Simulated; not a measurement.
**C7H14: a spread of methods and bases**

How do the results and run time of C7H14 respond when the settings are drawn wide?

Method: the settings change from run to run; program: unnamed code, Gaussian basis.

1 further run of the same task is left out (it didn't finish). Runs told in other sessions of the task aren't counted.

### 1 The geometry

The geometry comes from an earlier relaxation with PBE0-D4 in a triple-zeta def2 set; it is a stationary point, not always the lowest conformer.

SMILES `C=CCCCCC`, 21 atoms, charge 0, spin multiplicity 1.

Atoms are counted from 1 here; the program's logs count them from 0.

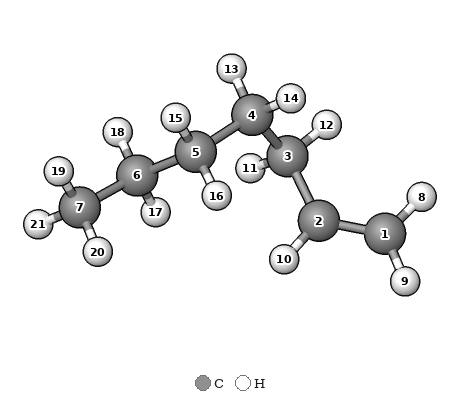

The geometry (carbon grey, hydrogen white); atoms are numbered from 1 in the order of the file.

As a file:

```xyz
21
charge 0, multiplicity 1
C    -3.2883    0.4609   -0.5235
C    -1.9811    0.2508   -0.5929
C    -1.2966   -1.0102   -0.1825
C    -0.3673   -0.8418    1.0230
C     0.7482    0.1811    0.8484
C     1.7010   -0.1120   -0.3000
C     2.8506    0.8780   -0.3730
H    -3.9648   -0.3063   -0.1583
H    -3.7317    1.4012   -0.8306
H    -1.3449    1.0500   -0.9689
H    -0.7196   -1.3986   -1.0300
H    -2.0499   -1.7681    0.0525
H     0.0762   -1.8173    1.2541
H    -0.9730   -0.5626    1.8912
H     1.3235    0.2280    1.7802
H     0.3193    1.1813    0.7163
H     1.1558   -0.1020   -1.2499
H     2.0957   -1.1293   -0.1898
H     3.4421    0.8630    0.5468
H     2.4818    1.8988   -0.5084
H     3.5229    0.6552   -1.2047
```

### 2 PBE0-DH/def2-TZVPP

Options: atoms shaken by 0.03 Å, density fitting with cc-pVTZ-jkfit, finite nuclei.

File in.yaml:

```yaml
crystal:
  periodic: [false, false, false]
  atoms:
    - {symbol: C, position_ang: [-3.190386, 0.458650, -0.549746]}
    - {symbol: C, position_ang: [-1.904172, 0.287390, -0.627196]}
    - {symbol: C, position_ang: [-1.264539, -1.040486, -0.176017]}
    - {symbol: C, position_ang: [-0.408276, -0.802486, 0.995350]}
    - {symbol: C, position_ang: [0.758203, 0.155285, 0.824831]}
    - {symbol: C, position_ang: [1.690748, -0.101458, -0.282180]}
    - {symbol: C, position_ang: [2.830540, 0.841920, -0.342132]}
    - {symbol: H, position_ang: [-3.933488, -0.307285, -0.150259]}
    - {symbol: H, position_ang: [-3.732398, 1.453456, -0.826085]}
    - {symbol: H, position_ang: [-1.338018, 1.043080, -0.933049]}
    - {symbol: H, position_ang: [-0.711591, -1.409327, -1.026414]}
    - {symbol: H, position_ang: [-2.007174, -1.755287, 0.038270]}
    - {symbol: H, position_ang: [0.072707, -1.811659, 1.215338]}
    - {symbol: H, position_ang: [-0.973144, -0.518320, 1.920490]}
    - {symbol: H, position_ang: [1.336143, 0.220090, 1.737846]}
    - {symbol: H, position_ang: [0.342398, 1.205438, 0.744624]}
    - {symbol: H, position_ang: [1.132158, -0.095613, -1.206267]}
    - {symbol: H, position_ang: [2.052901, -1.152133, -0.185003]}
    - {symbol: H, position_ang: [3.381239, 0.874941, 0.539135]}
    - {symbol: H, position_ang: [2.513439, 1.926649, -0.489155]}
    - {symbol: H, position_ang: [3.568838, 0.634602, -1.231262]}
basis:
  gaussian: {orbitals: def2-TZVPP, fitting: {mean_field: cc-pVTZ-jkfit}, nuclear_model: gaussian}
hamiltonian: {xc: {name: PBE0-DH}}
output: {forces: true}
```

Launch:

```console
> dft run in.yaml --threads 2 --pin off --events-out ev --progress --plain --max-ram 20480MiB --backend cuda --devices 0, --max-vram 18GiB
```

Log (excerpt; [...] marks lines left out):

```text
Functional definition: PBE0-DH
  name "PBE0-DH"
  cite "Brémond & Adamo, J. Chem. Phys. 135, 024106 (2011) doi:10.1063/1.3604569"
  cite "Perdew, Burke & Ernzerhof, Phys. Rev. Lett. 77, 3865 (1996) doi:10.1103/PhysRevLett.77.3865"
[...]
973 factors; integrals over basis functions are off by at most 7.0e-1 eV
[...]
mean field -7475.29745731 eV, -274.7121146175 hartree, gradient 7.3e-6 eV, S^2 0.000000; 0 other end points of the search recorded, 0 dependent functions left out
7 core orbitals not correlated: weight in the atoms' cores, before any rotation towards them, 1.000 or more for the frozen orbitals, at most 0.000 for the correlated occupied ones
reference -7475.29748517 eV, -274.7121156414 hartree; 21, 21 occupied and 385, 385 virtual orbitals, 973 factors
second order -40.15561574 eV of doubles, -0.00000000 eV of singles
[...]
Total energy: -7480.31693714 eV, -274.8965770989 hartree
Atom 0 at    -3.190386     0.458650    -0.549746 Å, force    -4.106020     1.423913     0.220153 eV/Å
Atom 1 at    -1.904172     0.287390    -0.627196 Å, force    -1.505745    -4.473810     1.643427 eV/Å
Atom 2 at    -1.264539    -1.040486    -0.176017 Å, force    -0.395970     2.719720    -1.555360 eV/Å
Atom 3 at    -0.408276    -0.802486     0.995350 Å, force     1.987606    -1.749754     2.061340 eV/Å
Atom 4 at     0.758203     0.155285     0.824831 Å, force    -1.358655     2.121138     0.940508 eV/Å
Atom 5 at     1.690748    -0.101458    -0.282180 Å, force     0.069203    -1.681111    -0.809287 eV/Å
Atom 6 at     2.830540     0.841920    -0.342132 Å, force     0.850061     1.888097    -3.378749 eV/Å
Atom 7 at    -3.933488    -0.307285    -0.150259 Å, force     1.368826     0.903800    -0.664633 eV/Å
Atom 8 at    -3.732398     1.453456    -0.826085 Å, force     1.317742    -1.882533     0.439604 eV/Å
Atom 9 at    -1.338018     1.043080    -0.933049 Å, force     2.583884     2.897086    -1.339320 eV/Å
Atom 10 at    -0.711591    -1.409327    -1.026414 Å, force     0.450211    -0.294671    -0.119536 eV/Å
Atom 11 at    -2.007174    -1.755287     0.038270 Å, force    -1.047541    -0.723067     0.251282 eV/Å
Atom 12 at     0.072707    -1.811659     1.215338 Å, force    -0.574379     1.036871     0.133585 eV/Å
Atom 13 at    -0.973144    -0.518320     1.920490 Å, force     0.269735    -0.245434    -0.985935 eV/Å
Atom 14 at     1.336143     0.220090     1.737846 Å, force     0.000656    -0.273708     0.452179 eV/Å
Atom 15 at     0.342398     1.205438     0.744624 Å, force     0.397377    -0.938924    -0.142765 eV/Å
Atom 16 at     1.132158    -0.095613    -1.206267 Å, force    -0.018038     0.074087    -0.490061 eV/Å
Atom 17 at     2.052901    -1.152133    -0.185003 Å, force    -0.040432     0.630412    -0.078668 eV/Å
Atom 18 at     3.381239     0.874941     0.539135 Å, force     1.116065    -0.264876     1.608505 eV/Å
Atom 19 at     2.513439     1.926649    -0.489155 Å, force     0.081614    -1.398299     0.038470 eV/Å
Atom 20 at     3.568838     0.634602    -1.231262 Å, force    -1.446198     0.231063     1.775260 eV/Å
Dipole moment:     0.074659    -0.042876     0.042944 e Å
```

It took 6.5 s on 1 × H100 (card shared with other runs) with 2 threads of AMD EPYC 7R13, shared host; peak host memory 1.6 GiB.

Largest force 4.998 eV/Å, dipole 0.46 D.

### 3 B2GP-PLYP/def2-mTZVP

Set apart from the defaults: unrestricted orbitals.

File in.yaml:

```yaml
crystal:
  periodic: [false, false, false]
  atoms:
    - {symbol: C, position_ang: [-3.288285, 0.460922, -0.523492]}
    - {symbol: C, position_ang: [-1.981055, 0.250817, -0.592908]}
    - {symbol: C, position_ang: [-1.296644, -1.010165, -0.182464]}
    - {symbol: C, position_ang: [-0.367250, -0.841845, 1.022958]}
    - {symbol: C, position_ang: [0.748168, 0.181071, 0.848410]}
    - {symbol: C, position_ang: [1.700992, -0.112030, -0.300038]}
    - {symbol: C, position_ang: [2.850551, 0.877959, -0.372984]}
    - {symbol: H, position_ang: [-3.964813, -0.306323, -0.158297]}
    - {symbol: H, position_ang: [-3.731682, 1.401152, -0.830623]}
    - {symbol: H, position_ang: [-1.344864, 1.050042, -0.968935]}
    - {symbol: H, position_ang: [-0.719577, -1.398568, -1.029989]}
    - {symbol: H, position_ang: [-2.049904, -1.768105, 0.052517]}
    - {symbol: H, position_ang: [0.076184, -1.817290, 1.254119]}
    - {symbol: H, position_ang: [-0.972953, -0.562608, 1.891240]}
    - {symbol: H, position_ang: [1.323527, 0.228036, 1.780199]}
    - {symbol: H, position_ang: [0.319337, 1.181279, 0.716272]}
    - {symbol: H, position_ang: [1.155772, -0.102026, -1.249911]}
    - {symbol: H, position_ang: [2.095738, -1.129309, -0.189780]}
    - {symbol: H, position_ang: [3.442079, 0.862977, 0.546784]}
    - {symbol: H, position_ang: [2.481768, 1.898774, -0.508411]}
    - {symbol: H, position_ang: [3.522879, 0.655239, -1.204667]}
basis:
  gaussian: {orbitals: def2-mTZVP}
magnetization: {spin_polarized: true, initial_magnetization: 0}
hamiltonian: {xc: {name: B2GP-PLYP}}
output: {forces: true}
```

Launch:

```console
> dft run in.yaml --threads 2 --pin off --events-out ev --progress --plain --max-ram 20480MiB --backend cpu
```

Log (excerpt; [...] marks lines left out):

```text
Functional definition: B2GP-PLYP
  name "B2GP-PLYP"
  cite "Karton, Tarnopolsky, Lamère, Schatz & Martin, J. Phys. Chem. A 112, 12868 (2008) doi:10.1021/jp801805p"
  cite "Becke, Phys. Rev. A 38, 3098 (1988) doi:10.1103/PhysRevA.38.3098"
  cite "Lee, Yang & Parr, Phys. Rev. B 37, 785 (1988) doi:10.1103/PhysRevB.37.785"
[...]
1740 factors; integrals over basis functions are off by at most 1.1e-3 eV
[...]
mean field -7466.80572080 eV, -274.4000490566 hartree, gradient 4.8e-6 eV, S^2 0.000000; 2 other end points of the search recorded, 0 dependent functions left out
7 core orbitals not correlated: weight in the atoms' cores, before any rotation towards them, 1.000 or more for the frozen orbitals, at most 0.000 for the correlated occupied ones
reference -7466.80589529 eV, -274.4000554690 hartree; 21, 21 occupied and 147, 147 virtual orbitals, 1740 factors
[...]
Atom 11 at    -2.049904    -1.768105     0.052517 Å, force     0.082976     0.081278    -0.020964 eV/Å
Atom 12 at     0.076184    -1.817290     1.254119 Å, force    -0.043675     0.105152    -0.016238 eV/Å
Atom 13 at    -0.972953    -0.562608     1.891240 Å, force     0.063527    -0.028250    -0.092927 eV/Å
Atom 14 at     1.323527     0.228036     1.780199 Å, force    -0.059405    -0.015114    -0.104838 eV/Å
Atom 15 at     0.319337     1.181279     0.716272 Å, force     0.054819    -0.121211     0.019048 eV/Å
Atom 16 at     1.155772    -0.102026    -1.249911 Å, force     0.077040     0.019879     0.118402 eV/Å
Atom 17 at     2.095738    -1.129309    -0.189780 Å, force    -0.033379     0.121616     0.001278 eV/Å
Atom 18 at     3.442079     0.862977     0.546784 Å, force    -0.070961    -0.006947    -0.119019 eV/Å
Atom 19 at     2.481768     1.898774    -0.508411 Å, force     0.042282    -0.131317     0.010739 eV/Å
Atom 20 at     3.522879     0.655239    -1.204667 Å, force    -0.080445     0.025433     0.099159 eV/Å
Dipole moment:     0.069809    -0.037062     0.019684 e Å
```

It took 31 s on 2 threads of AMD EPYC 7R13, shared host; peak memory 1.1 GiB.

Largest force 0.309 eV/Å, dipole 0.39 D, ⟨S²⟩ 0.000.

### 4 revPBE0/aug-cc-pVTZ

in.yaml, as its differences from that of step 3:

```diff
@@ -25,5 +25,4 @@
 basis:
-  gaussian: {orbitals: def2-mTZVP}
-magnetization: {spin_polarized: true, initial_magnetization: 0}
-hamiltonian: {xc: {name: B2GP-PLYP}}
+  gaussian: {orbitals: aug-cc-pVTZ}
+hamiltonian: {xc: {name: revPBE0}}
 output: {forces: true}
```

Launch:

```console
> dft run in.yaml --threads 2 --pin off --events-out ev --progress --plain --max-ram 20480MiB --backend cuda --devices 0, --max-vram 18GiB
```

Log (excerpt; [...] marks lines left out):

```text
Functional definition: revPBE0
  name "revPBE0"
  cite "Zhang & Yang, Phys. Rev. Lett. 80, 890 (1998) doi:10.1103/PhysRevLett.80.890"
  cite "Adamo & Barone, J. Chem. Phys. 110, 6158 (1999) doi:10.1063/1.478522"
  cite "Perdew, Burke & Ernzerhof, Phys. Rev. Lett. 77, 3865 (1996) doi:10.1103/PhysRevLett.77.3865"
[...]
2275 factors; their error is unknown
[...]
mean field -7486.82984893 eV, -275.1359221926 hartree, gradient 2.0e-5 eV, S^2 0.000000; 0 other end points of the search recorded, 0 dependent functions left out
[...]
reference -7486.82992897 eV, -275.1359251341 hartree; 28, 28 occupied and 616, 616 virtual orbitals, 2275 factors
Total energy: -7486.82992897 eV, -275.1359251341 hartree
Atom 0 at    -3.288285     0.460922    -0.523492 Å, force    -0.196833     0.041142    -0.004186 eV/Å
[...]
Atom 11 at    -2.049904    -1.768105     0.052517 Å, force     0.009843    -0.003219    -0.004891 eV/Å
Atom 12 at     0.076184    -1.817290     1.254119 Å, force    -0.008586    -0.000038     0.009354 eV/Å
Atom 13 at    -0.972953    -0.562608     1.891240 Å, force     0.005877    -0.010448     0.005237 eV/Å
Atom 14 at     1.323527     0.228036     1.780199 Å, force    -0.006814     0.000978     0.001456 eV/Å
Atom 15 at     0.319337     1.181279     0.716272 Å, force     0.014613    -0.012133     0.016675 eV/Å
Atom 16 at     1.155772    -0.102026    -1.249911 Å, force     0.028689     0.002081     0.007832 eV/Å
Atom 17 at     2.095738    -1.129309    -0.189780 Å, force     0.008019     0.007554    -0.007289 eV/Å
Atom 18 at     3.442079     0.862977     0.546784 Å, force     0.011159     0.006303    -0.005932 eV/Å
Atom 19 at     2.481768     1.898774    -0.508411 Å, force     0.013926     0.004787    -0.004445 eV/Å
Atom 20 at     3.522879     0.655239    -1.204667 Å, force     0.008625     0.004108    -0.003640 eV/Å
Dipole moment:     0.082677    -0.049280     0.024870 e Å
```

Wall time 3.3 s (1 × H100 (card shared with other runs) with 2 threads of AMD EPYC 7R13, shared host); peak host memory 1.3 GiB.

Largest force 0.201 eV/Å, dipole 0.48 D.

### 5 PBE-QIDH/6-31++G**

in.yaml, as its differences from that of step 4:

```diff
@@ -25,4 +25,4 @@
 basis:
-  gaussian: {orbitals: aug-cc-pVTZ}
-hamiltonian: {xc: {name: revPBE0}}
+  gaussian: {orbitals: "6-31++G**"}
+hamiltonian: {xc: {name: PBE-QIDH}}
 output: {forces: true}
```

Launch:

```console
> dft run in.yaml --threads 2 --pin off --events-out ev --progress --plain --max-ram 20480MiB --backend cpu
```

Log (excerpt; [...] marks lines left out):

```text
Functional definition: PBE-QIDH
  name "PBE-QIDH"
  cite "Brémond, Sancho-García, Pérez-Jiménez & Adamo, J. Chem. Phys. 141, 031101 (2014) doi:10.1063/1.4890314"
  cite "Perdew, Burke & Ernzerhof, Phys. Rev. Lett. 77, 3865 (1996) doi:10.1103/PhysRevLett.77.3865"
[...]
1979 factors; integrals over basis functions are off by at most 1.3e-3 eV
[...]
mean field -7465.38398269 eV, -274.3478011448 hartree, gradient 2.9e-6 eV, S^2 0.000000; 0 other end points of the search recorded, 0 dependent functions left out
7 core orbitals not correlated: weight in the atoms' cores, before any rotation towards them, 1.000 or more for the frozen orbitals, at most 0.000 for the correlated occupied ones
reference -7465.38402366 eV, -274.3478026506 hartree; 21, 21 occupied and 189, 189 virtual orbitals, 1979 factors
second order -31.06461333 eV of doubles, -0.00000000 eV of singles
[...]
Atom 11 at    -2.049904    -1.768105     0.052517 Å, force     0.065719     0.073031    -0.013655 eV/Å
Atom 12 at     0.076184    -1.817290     1.254119 Å, force    -0.034596     0.095682    -0.025068 eV/Å
Atom 13 at    -0.972953    -0.562608     1.891240 Å, force     0.053826    -0.017959    -0.085908 eV/Å
Atom 14 at     1.323527     0.228036     1.780199 Å, force    -0.049991    -0.017819    -0.094654 eV/Å
Atom 15 at     0.319337     1.181279     0.716272 Å, force     0.037969    -0.101195     0.007337 eV/Å
Atom 16 at     1.155772    -0.102026    -1.249911 Å, force     0.056505     0.018822     0.099046 eV/Å
Atom 17 at     2.095738    -1.129309    -0.189780 Å, force    -0.034969     0.111894     0.003454 eV/Å
Atom 18 at     3.442079     0.862977     0.546784 Å, force    -0.073594    -0.011801    -0.103013 eV/Å
Atom 19 at     2.481768     1.898774    -0.508411 Å, force     0.030255    -0.123036     0.012040 eV/Å
Atom 20 at     3.522879     0.655239    -1.204667 Å, force    -0.080120     0.016668     0.091343 eV/Å
Dipole moment:     0.072900    -0.040674     0.021776 e Å
```

It took 26 s on 2 threads of AMD EPYC 7R13, shared host.

Largest force 0.534 eV/Å, dipole 0.41 D.

### 6 PBE/6-31++G**

in.yaml, as its differences from that of step 5:

```diff
@@ -26,3 +26,2 @@
   gaussian: {orbitals: "6-31++G**"}
-hamiltonian: {xc: {name: PBE-QIDH}}
-output: {forces: true}
+hamiltonian: {xc: {name: PBE}}
```

The command is unchanged.

Log:

```text
Functional definition: PBE
  name "PBE"
  cite "Perdew, Burke & Ernzerhof, Phys. Rev. Lett. 77, 3865 (1996) doi:10.1103/PhysRevLett.77.3865"
  parent pbe
  parameter kappa = 0.804
  parameter beta = 0.06672455060314922
  exchange = pbe_x(kappa = kappa, mu = beta*pi^2/3)
  correlation = pbe_c(beta = beta)
2226 factors; their error is unknown
mean field evaluation 1: about -7447.2847 eV, gradient 1.1e2 eV
mean field evaluation 2: about -7344.8977 eV, gradient 2.1e2 eV
mean field evaluation 4: about -7474.7073 eV, gradient 3.2e1 eV
mean field evaluation 8: about -7477.2629 eV, gradient 3.8e-1 eV
mean field evaluation 16: about -7477.1137 eV, gradient 2.6e-3 eV
mean field -7477.11372050 eV, -274.7788610587 hartree, gradient 3.3e-5 eV, S^2 0.000000; 0 other end points of the search recorded, 0 dependent functions left out
reference -7477.11383099 eV, -274.7788651191 hartree; 28, 28 occupied and 189, 189 virtual orbitals, 2226 factors
Total energy: -7477.11383099 eV, -274.7788651191 hartree
```

Wall time 4.6 s (2 threads of AMD EPYC 7R13, shared host).

### 7 SPW92/aug-pcseg-2

This run has unrestricted orbitals, atoms shaken by 0.15 Å, high accuracy.

File in.yaml:

```yaml
crystal:
  periodic: [false, false, false]
  atoms:
    - {symbol: C, position_ang: [-3.379236, 0.329934, -0.645977]}
    - {symbol: C, position_ang: [-1.573179, 0.559322, -0.668596]}
    - {symbol: C, position_ang: [-1.495113, -0.843970, -0.104699]}
    - {symbol: C, position_ang: [-0.140840, -0.472551, 0.919027]}
    - {symbol: C, position_ang: [0.790970, 0.186919, 1.048710]}
    - {symbol: C, position_ang: [1.414643, -0.274781, -0.210681]}
    - {symbol: C, position_ang: [2.812852, 0.980744, -0.244597]}
    - {symbol: H, position_ang: [-3.882732, -0.290293, -0.101687]}
    - {symbol: H, position_ang: [-3.759403, 1.559874, -1.103010]}
    - {symbol: H, position_ang: [-1.437738, 1.292592, -0.878341]}
    - {symbol: H, position_ang: [-0.761304, -1.244522, -1.099104]}
    - {symbol: H, position_ang: [-1.916880, -1.570195, 0.047579]}
    - {symbol: H, position_ang: [0.491740, -1.708404, 1.534491]}
    - {symbol: H, position_ang: [-1.165997, -0.453201, 1.813163]}
    - {symbol: H, position_ang: [1.087243, 0.207988, 1.726783]}
    - {symbol: H, position_ang: [0.375981, 0.857000, 0.542734]}
    - {symbol: H, position_ang: [1.094211, -0.079507, -0.888809]}
    - {symbol: H, position_ang: [1.844417, -1.140801, -0.055184]}
    - {symbol: H, position_ang: [3.424654, 0.724350, 0.564286]}
    - {symbol: H, position_ang: [2.920313, 1.930995, -0.546741]}
    - {symbol: H, position_ang: [3.416674, 0.722595, -1.182449]}
basis:
  gaussian: {orbitals: aug-pcseg-2}
magnetization: {spin_polarized: true, initial_magnetization: 0}
hamiltonian: {xc: {name: SPW92}}
accuracy: high
output: {forces: true}
```

Launch:

```console
> dft run in.yaml --threads 2 --pin off --events-out ev --progress --plain --max-ram 20480MiB --backend cuda --devices 0, --max-vram 18GiB
```

Log (excerpt; [...] marks lines left out):

```text
Functional definition: SPW92
  name "SPW92"
  cite "Dirac, Proc. Camb. Phil. Soc. 26, 376 (1930) doi:10.1017/S0305004100016108"
  cite "Slater, Phys. Rev. 81, 385 (1951) doi:10.1103/PhysRev.81.385"
  cite "Perdew & Wang, Phys. Rev. B 45, 13244 (1992) doi:10.1103/PhysRevB.45.13244"
[...]
9199 factors; integrals over basis functions are off by at most 3.1e-9 eV
[...]
mean field -7386.87183612 eV, -271.4625329758 hartree, gradient 5.8e-8 eV, S^2 0.000000; 2 other end points of the search recorded, 3 dependent functions left out
[...]
reference -7386.87184531 eV, -271.4625333135 hartree; 28, 28 occupied and 613, 613 virtual orbitals, 9199 factors
Total energy: -7386.87184531 eV, -271.4625333135 hartree
Atom 0 at    -3.379236     0.329934    -0.645977 Å, force     8.243817    11.388409    -5.870200 eV/Å
[...]
Atom 11 at    -1.916880    -1.570195     0.047579 Å, force    -9.519592   -13.188908     3.801338 eV/Å
Atom 12 at     0.491740    -1.708404     1.534491 Å, force    -2.137597     1.186584    -1.500291 eV/Å
Atom 13 at    -1.165997    -0.453201     1.813163 Å, force     2.646843     0.490920    -0.911093 eV/Å
Atom 14 at     1.087243     0.207988     1.726783 Å, force    15.445545     2.130378    32.057667 eV/Å
Atom 15 at     0.375981     0.857000     0.542734 Å, force    -2.566140     9.613415    -2.946978 eV/Å
Atom 16 at     1.094211    -0.079507    -0.888809 Å, force   -12.782916     6.720351   -24.913786 eV/Å
Atom 17 at     1.844417    -1.140801    -0.055184 Å, force     2.436740    -4.790336     0.276442 eV/Å
Atom 18 at     3.424654     0.724350     0.564286 Å, force     0.980072    -0.288909     1.563615 eV/Å
Atom 19 at     2.920313     1.930995    -0.546741 Å, force    -1.495711     4.596544    -0.118950 eV/Å
Atom 20 at     3.416674     0.722595    -1.182449 Å, force    -0.194849    -1.020368     0.831178 eV/Å
Dipole moment:     0.181544     0.112491    -0.137571 e Å
```

Run time: 26 s. Hardware: 1 × H100 (card shared with other runs) with 2 threads of AMD EPYC 7R13, shared host; peak host memory 2.5 GiB.

Largest force 37.634 eV/Å, dipole 1.22 D, ⟨S²⟩ 0.000.

(Continued in part 2 of 2.)
